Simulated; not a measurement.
# Single-point calculation, with input and output: BN

System: BN (slab, 24 atoms in the cell).
Method: DFT, PBEsol, plane waves, PAW, no spin polarisation.

The structure derives from an entry of the Crystallography Open Database.

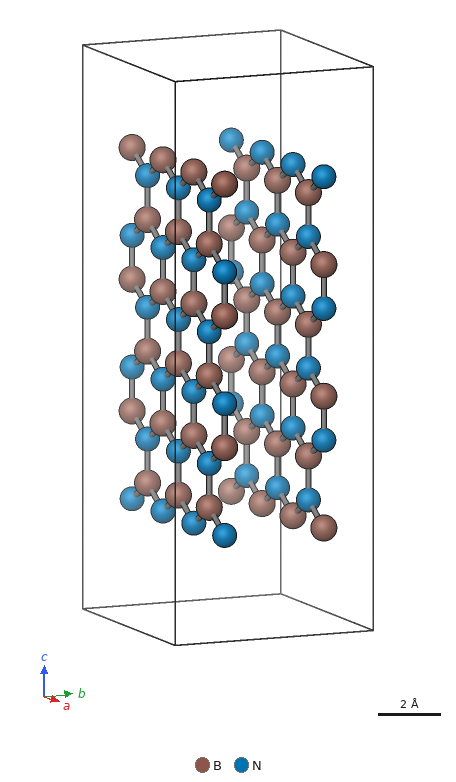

The structure as given in the input (ball-and-stick view of the 3 × 1 repeat of the cell, with the vacuum cut short, seen slightly off an axis). An atom can appear more than once, as a periodic image.

### Input file
```yaml
crystal:
  lattice:
    - [2.5043488453, 0.0, 0.0]
    - [0.0, 7.0190901465, 0.0]
    - [0.0, 0.0, 26.56709184]
  atoms:
    - { symbol: B, position: [0.0, 0.75, 0.2823041395] }
    - { symbol: "N", position: [0.0, 0.25, 0.2823041395] }
    - { symbol: B, position: [0.5, 0.25, 0.309516122] }
    - { symbol: "N", position: [0.5, 0.75, 0.309516122] }
    - { symbol: B, position: [0.5, 0.75, 0.3639400872] }
    - { symbol: "N", position: [0.5, 0.25, 0.3639400872] }
    - { symbol: B, position: [0.0, 0.25, 0.3911520697] }
    - { symbol: "N", position: [0.0, 0.75, 0.3911520697] }
    - { symbol: B, position: [0.0, 0.75, 0.4455760349] }
    - { symbol: "N", position: [0.0, 0.25, 0.4455760349] }
    - { symbol: B, position: [0.5, 0.25, 0.4727880174] }
    - { symbol: "N", position: [0.5, 0.75, 0.4727880174] }
    - { symbol: B, position: [0.5, 0.75, 0.5272119826] }
    - { symbol: "N", position: [0.5, 0.25, 0.5272119826] }
    - { symbol: B, position: [0.0, 0.25, 0.5544239651] }
    - { symbol: "N", position: [0.0, 0.75, 0.5544239651] }
    - { symbol: B, position: [0.0, 0.75, 0.6088479303] }
    - { symbol: "N", position: [0.0, 0.25, 0.6088479303] }
    - { symbol: B, position: [0.5, 0.25, 0.6360599128] }
    - { symbol: "N", position: [0.5, 0.75, 0.6360599128] }
    - { symbol: B, position: [0.5, 0.75, 0.690483878] }
    - { symbol: "N", position: [0.5, 0.25, 0.690483878] }
    - { symbol: B, position: [0.0, 0.25, 0.7176958605] }
    - { symbol: "N", position: [0.0, 0.75, 0.7176958605] }
  symmetry: { detect: false }
basis:
  ecutwfc: 420
kpoints:
  mp_grid: { grid: [11, 4, 1] }
hamiltonian:
  xc: pbesol
scf:
  occupations: { method: gaussian, width: 0.05 }
output:
  forces: true
  eigenvalues: true
  stress: true
efield:
  axis: 3
  dipole_correction: true
  ramp_width: 0.04
```

Hardware: 2 threads of Intel Xeon @ 2.90GHz (Ice Lake), 32 GiB of memory available, shared host.

Run as:
```bash
dft run input.yaml --threads 2 --pin off --max-ram 5120MiB --backend cpu --events-out ev --progress --plain --runs-dir out
```

### What the program printed
```
Engine: dft, x86_64-unknown-linux-gnu
Pseudopotentials: kind: paw
Pseudopotential: B, paw, valence charge 3, recommended cutoff 420 eV (normal), B.paw
Pseudopotential: N, paw, valence charge 5, recommended cutoff 420 eV (normal), N.paw
Functional definition: PBEsol
  exchange = pbesol_x
  correlation = pbesol_c
Crystal: 24 atoms, lattice volume = 467.003 Å³
Basis set: ecut = 420 eV, 9155 PW (Γ), exchange–correlation on 36×96×360 points (8 copies of the dense FFT grid, shifted against one another)
Bands: 72, of which v1, the nominal top of the filled ones, is band 48 counted from 1 (47 counted from 0)
Symmetry: 1 space group operations
k-points: 23 of 44 (time reversal used)
Non-local potential: B, projectors of the file, l = 0: 2, l = 1: 2, l = 2: 1
Non-local potential: N, projectors of the file, l = 0: 2, l = 1: 2, l = 2: 1
PAW form: soft (Blöchl's): semilocal exchange-correlation on the pseudo side does not see the compensation charge
PAW frozen core: B, regenerated for the run's functional, and the local potential with it (the file was generated under x = pbe(κ = 0.804, μ = 0.2195149727645171), c = pbe(β = 0.06672455060314922))
PAW frozen core: N, regenerated for the run's functional, and the local potential with it (the file was generated under x = pbe(κ = 0.804, μ = 0.2195149727645171), c = pbe(β = 0.06672455060314922))
PAW one-centre angular grid: B, 110 points (default); XC on 64 Gauss nodes
PAW one-centre angular grid: N, 110 points (default); XC on 64 Gauss nodes
Initial density: superposition of atomic densities (neutral atoms: chi_scale 0, normalization atom), corrected by the library's trained network
Initial wavefunctions: pseudopotential atomic-orbital guess
Functional: x = pbesol(κ = 0.804, μ = 0.12345679012345678), c = pbesol(β = 0.046)
SCF iter   1: F=—  HF=-6392.192396 eV  |F-HF|=—  |Δ(HF+E_count)|=         —  Δρ=1.06e-2  dr2=5.85e-1  ethr=1.77e-3  p=0.000 e·Å  D=8.36e-14 V/Å  ΔV_dip=-0.00 eV  dr2_dipole=1.93e-7  V_vac-E_F(+/−)=6.12/6.12 eV  ⟨swp⟩=8.3  Hψ=9199  notcnv=0  defer=284
efield: sawtooth ramp at fractional position 0.9800 (placed from the atoms, in the widest stretch of the axis that holds none; the zero of the levels goes with the place), width 0.0400; the density the first Hamiltonian is built on has a dipole p = 0.000 e·Å; the dipole correction subtracts the counter field D = 8.36e-14 V/Å, which shifts the + side's vacuum level by -0.00 eV against the − side's; the planar-averaged density in the ramp window peaks in size at 9.6e-5 e/Å³
preconditioner: auto → LDOS  [metal: Δε(μ)=0.016 eV  Ē_g=14.082 eV  σ=0.050 eV  W_gap=0.18  n_scr=68 (ndim 8)  ℏωp=16.8 eV  f_vac=0.454  D(μ)=12.68/eV (n_scr^D=74)  β→1.0]
SCF iter   2: F=—  HF=-6392.193584 eV  |F-HF|=—  |Δ(HF+E_count)|=   1.19e-3  Δρ=1.19e-2  dr2=6.52e-1  ethr=6.10e-4  p=0.000 e·Å  D=2.90e-7 V/Å  ΔV_dip=-0.00 eV  dr2_dipole=2.49e-8  V_vac-E_F(+/−)=6.48/6.48 eV  ⟨swp⟩=2.3  Hψ=2984  notcnv=0  defer=406
SCF iter   3: F=—  HF=-6392.115528 eV  |F-HF|=—  |Δ(HF+E_count)|=   7.81e-2  Δρ=2.15e-3  dr2=3.03e-2  ethr=6.10e-4  p=0.000 e·Å  D=2.65e-6 V/Å  ΔV_dip=-0.00 eV  dr2_dipole=2.55e-6  V_vac-E_F(+/−)=6.38/6.38 eV  ⟨swp⟩=2.8  Hψ=2241  notcnv=0  defer=406
SCF iter   4: F=—  HF=-6392.118960 eV  |F-HF|=—  |Δ(HF+E_count)|=   3.43e-3  Δρ=1.57e-3  dr2=2.00e-2  ethr=3.15e-5  p=0.000 e·Å  D=3.05e-7 V/Å  ΔV_dip=-0.00 eV  dr2_dipole=6.27e-8  V_vac-E_F(+/−)=6.43/6.43 eV  ⟨swp⟩=2.6  Hψ=2093  notcnv=0  defer=406
SCF iter   5: F=—  HF=-6392.117882 eV  |F-HF|=—  |Δ(HF+E_count)|=   1.08e-3  Δρ=9.73e-4  dr2=1.08e-2  ethr=2.08e-5  p=0.000 e·Å  D=6.16e-9 V/Å  ΔV_dip=-0.00 eV  dr2_dipole=3.12e-9  V_vac-E_F(+/−)=6.46/6.46 eV  ⟨swp⟩=1.9  Hψ=1953  notcnv=0  defer=406
SCF iter   6: F=—  HF=-6392.116801 eV  |F-HF|=—  |Δ(HF+E_count)|=   1.08e-3  Δρ=6.72e-4  dr2=4.55e-3  ethr=1.12e-5  p=-0.000 e·Å  D=-5.70e-7 V/Å  ΔV_dip=0.00 eV  dr2_dipole=5.04e-8  V_vac-E_F(+/−)=6.51/6.51 eV  ⟨swp⟩=1.5  Hψ=1366  notcnv=0  defer=406
SCF iter   7: F=—  HF=-6392.116172 eV  |F-HF|=—  |Δ(HF+E_count)|=   6.29e-4  Δρ=3.74e-4  dr2=8.74e-4  ethr=4.74e-6  p=-0.000 e·Å  D=-2.88e-8 V/Å  ΔV_dip=0.00 eV  dr2_dipole=2.32e-8  V_vac-E_F(+/−)=6.55/6.55 eV  ⟨swp⟩=1.9  Hψ=1753  notcnv=0  defer=406
SCF iter   8: F=—  HF=-6392.116089 eV  |F-HF|=—  |Δ(HF+E_count)|=   8.26e-5  Δρ=2.05e-4  dr2=2.44e-4  ethr=9.10e-7  p=0.000 e·Å  D=2.28e-7 V/Å  ΔV_dip=-0.00 eV  dr2_dipole=1.89e-9  V_vac-E_F(+/−)=6.55/6.55 eV  ⟨swp⟩=2.3  Hψ=2080  notcnv=0  defer=406
SCF iter   9: F=—  HF=-6392.116108 eV  |F-HF|=—  |Δ(HF+E_count)|=   1.93e-5  Δρ=1.23e-4  dr2=1.10e-4  ethr=2.54e-7  p=0.000 e·Å  D=4.21e-7 V/Å  ΔV_dip=-0.00 eV  dr2_dipole=3.32e-9  V_vac-E_F(+/−)=6.55/6.55 eV  ⟨swp⟩=2.7  Hψ=2258  notcnv=0  defer=403
SCF iter  10: F=—  HF=-6392.116146 eV  |F-HF|=—  |Δ(HF+E_count)|=   3.76e-5  Δρ=6.39e-5  dr2=4.15e-5  ethr=1.15e-7  p=0.000 e·Å  D=1.88e-7 V/Å  ΔV_dip=-0.00 eV  dr2_dipole=1.19e-10  V_vac-E_F(+/−)=6.54/6.54 eV  ⟨swp⟩=2.9  Hψ=2155  notcnv=0  defer=403
SCF iter  11: F=—  HF=-6392.116503 eV  |F-HF|=—  |Δ(HF+E_count)|=   3.57e-4  Δρ=3.45e-5  dr2=8.34e-6  ethr=4.32e-8  p=0.000 e·Å  D=1.71e-8 V/Å  ΔV_dip=-0.00 eV  dr2_dipole=4.38e-10  V_vac-E_F(+/−)=6.54/6.54 eV  ⟨swp⟩=2.4  Hψ=1974  notcnv=0  defer=403
SCF iter  12: F=—  HF=-6392.116505 eV  |F-HF|=—  |Δ(HF+E_count)|=   2.02e-6  Δρ=2.00e-5  dr2=2.75e-6  ethr=8.69e-9  p=0.000 e·Å  D=2.10e-8 V/Å  ΔV_dip=-0.00 eV  dr2_dipole=1.96e-10  V_vac-E_F(+/−)=6.54/6.54 eV  ⟨swp⟩=2.6  Hψ=2220  notcnv=0  defer=403
SCF iter  13: F=—  HF=-6392.116506 eV  |F-HF|=—  |Δ(HF+E_count)|=   7.60e-7  Δρ=1.04e-5  dr2=7.68e-7  ethr=2.86e-9  p=-0.000 e·Å  D=-3.69e-8 V/Å  ΔV_dip=0.00 eV  dr2_dipole=1.25e-10  V_vac-E_F(+/−)=6.54/6.54 eV  ⟨swp⟩=2.8  Hψ=2091  notcnv=0  defer=403
SCF iter  14: F=—  HF=-6392.116507 eV  |F-HF|=—  |Δ(HF+E_count)|=   7.63e-7  Δρ=5.79e-6  dr2=1.49e-7  ethr=8.00e-10  p=0.000 e·Å  D=1.94e-8 V/Å  ΔV_dip=-0.00 eV  dr2_dipole=1.72e-11  V_vac-E_F(+/−)=6.54/6.54 eV  ⟨swp⟩=2.6  Hψ=2065  notcnv=0  defer=403
SCF iter  15: F=-6392.116507 eV  HF=-6392.116507 eV  |F-HF|=9.63e-8  |Δ(HF+E_count)|=   1.33e-7  Δρ=3.59e-6  dr2=5.02e-8  ethr=1.04e-10  p=-0.000 e·Å  D=-6.33e-8 V/Å  ΔV_dip=0.00 eV  dr2_dipole=5.67e-11  V_vac-E_F(+/−)=6.54/6.54 eV  ⟨swp⟩=25.0  Hψ=12422  notcnv=0
SCF 1 converged in 15 iterations: F = -6392.116507 eV  dr2 = 5.02e-8
  greatest PAW one-centre occupation: 0.808 electrons in one spin orbital (limit 2), on the N atom at site 1 (counted from 0), in its partial waves of l = 0
```

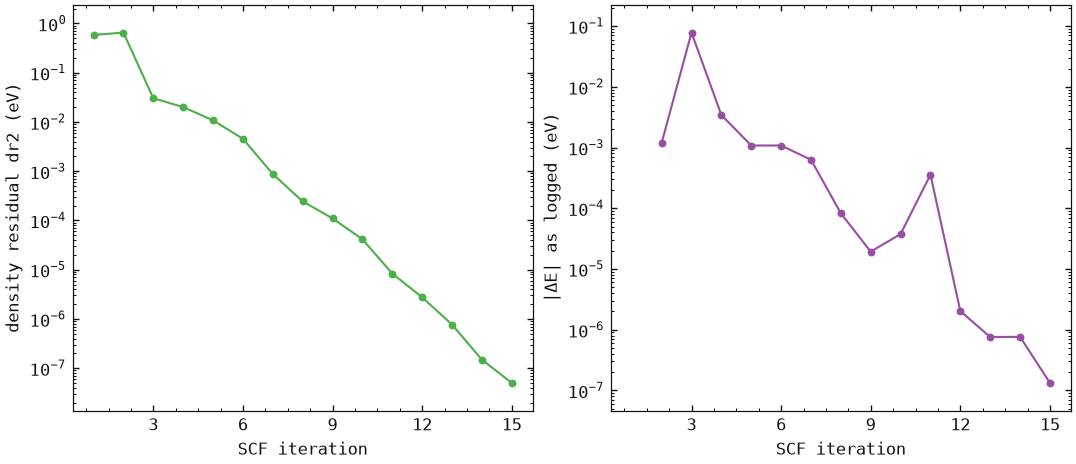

Convergence of the self-consistent field: density residual dr2 and size of the energy change against the SCF iteration. The residual falls almost steadily, with no more than small rises.

```
SCF converged after 15 iterations
Free energy (F): -6392.116507 eV
Harris-Foulkes:  -6392.116507 eV  (|F-HF|=9.63e-8)
Internal energy: -6392.097166 eV  (E = F + TS)
E sigma→0 (E₀):  -6392.106836 eV
Entropy (-TS):   -0.019341 eV (-0.806 meV/atom)
Fermi energy:    -0.672596 eV
Dipole field:    D = -0.000007 V/Å  (p = -0.000017 e·Å, saw-weighted, corrected)
Work function:   Φ+ = 6.5432 eV   Φ− = 6.5430 eV
Levels:          The Fermi level and band energies are counted from a zero that moves with the ramp; work functions are not
--- Per-component energies (eV) ---
  E_band       = -841.692128
  E_kinetic    = 2168.382532
  E_local      = -59437.828732  (includes V_loc(G=0)·N_el)
  E_nonlocal   = 696.953689
  E_hartree    = 28676.555523
  E_xc         = -1083.789588
  E_vxc        = -1349.622645  (∫ρ·V_xc dr)
  E_paw        = -2384.478735  (= ΣΔE_a)
  E_vpaw       = -272.703533  (= ΣTr[D̂ρ^β])
  E_aug_tail   = 0.001147  (compensation charges beyond the density's cutoff)
  E_efield     = 0.000000  (sawtooth field / dipole correction)
  E_vefield    = 0.000000  (∫n·V_field dr)
  E_ewald      = 24971.593282
  E_core_change = 0.513717  (= ΣΔE_core)
  E_smearing   = -0.019341  (= −TS)
  E_closure    = 0.000000  (closes the sum)
  Σ components = -6392.116507   (vs F -6392.116507, Δ=0.00e0)
--- Forces (eV/Å), atoms counted from 1 ---
  atom   1  B      0.00000002    -0.00000002     1.25306984
  atom   2  N     -0.00000002    -0.00000020     1.38874423
  atom   3  B     -0.00000001     0.00000005    -2.66227273
  atom   4  N     -0.00000003    -0.00000010    -2.03171166
  atom   5  B      0.00000010    -0.00000001     1.21150091
  atom   6  N     -0.00000021     0.00000014     1.51596367
  atom   7  B      0.00000009    -0.00000000    -0.52867023
  atom   8  N     -0.00000017    -0.00000032    -0.67620732
  atom   9  B      0.00000008    -0.00000002     0.40250017
  atom  10  N     -0.00000021     0.00000040     0.45333899
  atom  11  B      0.00000011    -0.00000000    -0.29224877
  atom  12  N     -0.00000016    -0.00000058    -0.36711875
  atom  13  B      0.00000008    -0.00000001     0.29224447
  atom  14  N     -0.00000017     0.00000038     0.36712039
  atom  15  B      0.00000008    -0.00000000    -0.40249730
  atom  16  N     -0.00000016    -0.00000038    -0.45334160
  atom  17  B      0.00000008    -0.00000002     0.52867366
  atom  18  N     -0.00000020     0.00000018     0.67620774
  atom  19  B      0.00000011     0.00000001    -1.21149799
  atom  20  N     -0.00000018    -0.00000010    -1.51597063
  atom  21  B     -0.00000001     0.00000017     2.66232293
  atom  22  N     -0.00000011     0.00000005     2.03170087
  atom  23  B      0.00000007    -0.00000003    -1.25305418
  atom  24  N     -0.00000002    -0.00000061    -1.38879935
  max |Σ_I F_I| component: 2.64e-6 eV/Å
--- Stress (GPa, compression-positive) ---
       -2.768904      -0.000000       0.000000
       -0.000000      -0.981531       0.000000
        0.000000       0.000000       0.918455
  P = ⅓ Tr σ = -0.9440 GPa (-9.440 kbar)
--- Band table (eV; the first three rows and the last of 23) ---
  k-point 0: bands = ["-19.9882", "-19.9576", "-19.3284", "-19.2110", "-18.6619", "-18.5738", "-17.8743", "-17.8080", "-17.0162", "-16.9701", "-15.0361", "-15.0260", "-10.9103", "-10.8615", "-9.4720", "-9.4282", "-8.0033", "-7.7379", "-7.6968", "-7.6446", "-6.9801", "-6.5540", "-6.5498", "-6.2260", "-6.0614", "-5.8778", "-5.8436", "-5.8252", "-5.7985", "-5.6034", "-5.1875", "-5.1658", "-5.0152", "-4.7486", "-4.4677", "-4.4484", "-4.1641", "-4.1361", "-3.9293", "-3.7276", "-3.7183", "-3.7092", "-2.5823", "-2.4297", "-2.4283", "-2.2788", "-1.0263", "-0.9911", "-0.6579", "-0.6210", "2.3281", "2.9121", "2.9831", "3.6152", "4.1936", "4.2473", "4.4634", "5.3869", "5.4860", "5.6611", "5.7199", "5.7830", "6.2922", "6.7717", "6.9485", "6.9802", "7.0046", "7.4265", "7.8512", "7.9242", "7.9529", "8.2267"]
  k-point 1: bands = ["-19.9810", "-19.9593", "-19.3133", "-19.2304", "-18.6504", "-18.5883", "-17.8658", "-17.8190", "-17.0104", "-16.9778", "-15.0359", "-15.0288", "-10.9044", "-10.8699", "-9.4672", "-9.4362", "-7.8215", "-7.7357", "-7.7052", "-7.5112", "-6.8831", "-6.5532", "-6.5501", "-6.4647", "-6.0239", "-5.8976", "-5.8377", "-5.8211", "-5.8024", "-5.7702", "-5.1842", "-5.1690", "-4.9844", "-4.8911", "-4.4648", "-4.4512", "-4.1593", "-4.1397", "-3.9009", "-3.8276", "-3.7249", "-3.7119", "-2.6577", "-2.4294", "-2.4286", "-2.4085", "-0.9537", "-0.9202", "-0.6964", "-0.6616", "2.4098", "2.8517", "3.5628", "4.0706", "4.0943", "4.1728", "4.8348", "5.3209", "5.5737", "5.7274", "5.8203", "6.2388", "6.5975", "6.6200", "6.6218", "6.8318", "6.9843", "7.1800", "7.2206", "7.3394", "7.9558", "8.0224"]
  k-point 2: bands = ["-19.9673", "-19.9673", "-19.2741", "-19.2740", "-18.6209", "-18.6209", "-17.8436", "-17.8436", "-16.9949", "-16.9949", "-15.0336", "-15.0336", "-10.8883", "-10.8883", "-9.4532", "-9.4532", "-7.7233", "-7.7233", "-7.4473", "-7.4473", "-6.7868", "-6.7868", "-6.5515", "-6.5515", "-6.0306", "-6.0306", "-5.8149", "-5.8149", "-5.8118", "-5.8118", "-5.1766", "-5.1766", "-4.9979", "-4.9979", "-4.4580", "-4.4580", "-4.1500", "-4.1500", "-3.9026", "-3.9026", "-3.7183", "-3.7183", "-2.6344", "-2.6344", "-2.4290", "-2.4290", "-0.8149", "-0.8149", "-0.7747", "-0.7747", "2.6452", "2.6452", "3.9932", "3.9932", "4.9862", "4.9862", "5.2420", "5.2420", "5.4235", "5.4235", "5.9168", "5.9168", "6.1344", "6.1344", "6.5557", "6.5557", "7.0713", "7.0713", "7.4918", "7.4918", "7.7227", "7.7227"]
  k-point 22: bands = ["-17.6939", "-17.6929", "-17.1325", "-17.1060", "-16.7781", "-16.7576", "-16.4525", "-16.4415", "-16.0192", "-16.0142", "-14.0487", "-14.0485", "-11.3853", "-11.3850", "-10.8797", "-10.8760", "-10.4141", "-10.3943", "-9.9760", "-9.9742", "-9.2301", "-9.2164", "-8.7022", "-8.6809", "-7.9026", "-7.9023", "-7.6445", "-7.6218", "-6.9657", "-6.9626", "-6.5110", "-6.5009", "-5.8310", "-5.8278", "-4.2605", "-4.1873", "-3.8335", "-3.5027", "-3.1941", "-3.1782", "-2.8803", "-2.6654", "-2.4032", "-2.3621", "-1.2415", "-1.2409", "-0.6372", "-0.6357", "-0.1852", "-0.1851", "1.4674", "1.4680", "2.4855", "2.5564", "2.8164", "3.0302", "3.3392", "3.5079", "3.7561", "3.9611", "4.6958", "4.7512", "7.0648", "7.0780", "7.7345", "7.9083", "8.4756", "8.5921", "8.6403", "9.0556", "9.4136", "9.7918"]
```

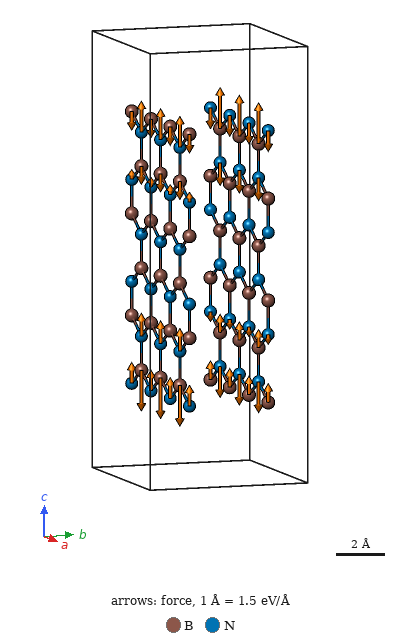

Forces on the atoms as orange arrows (ball-and-stick view of the 3 × 1 repeat of the cell, with the vacuum cut short, seen slightly off an axis). The largest act on B3, B21 (2.66 eV/Å); N4, N22 (2.03 eV/Å); N6, N20 (1.52 eV/Å); N2, N24 (1.39 eV/Å), among others. Atoms are counted from 1 in the order of the input and aren't labelled in the picture. The geometry is not a stationary point of this energy.

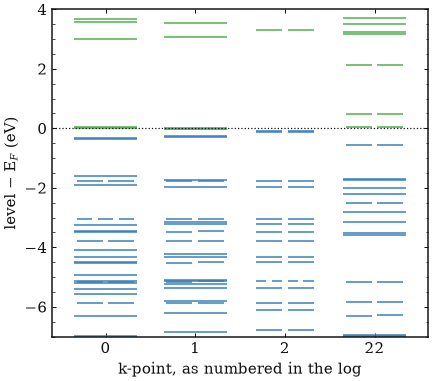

Kohn–Sham levels near the Fermi level (dotted) at the few k-points that the log prints; levels within 0.02 eV of each other stand side by side. The system is metallic on the full mesh.

### Results in brief

```json
{"quantity": "outcome", "value": "converged"}
{"quantity": "electrons treated", "value": "96"}
{"quantity": "free energy", "value": "−6392.1165 eV"}
{"quantity": "Fermi energy", "value": "−0.673 eV"}
{"quantity": "gap on the k-point mesh", "value": "none (metallic)"}
{"quantity": "largest force (length of the vector)", "value": "2.662 eV/Å"}
{"quantity": "wall time", "value": "47 s (CPU time 93 s)"}
{"quantity": "peak memory", "value": "1.1 GiB"}
```

### Remarks

Settings chosen away from the usual ones: crystal.symmetry set to {"detect": false}.
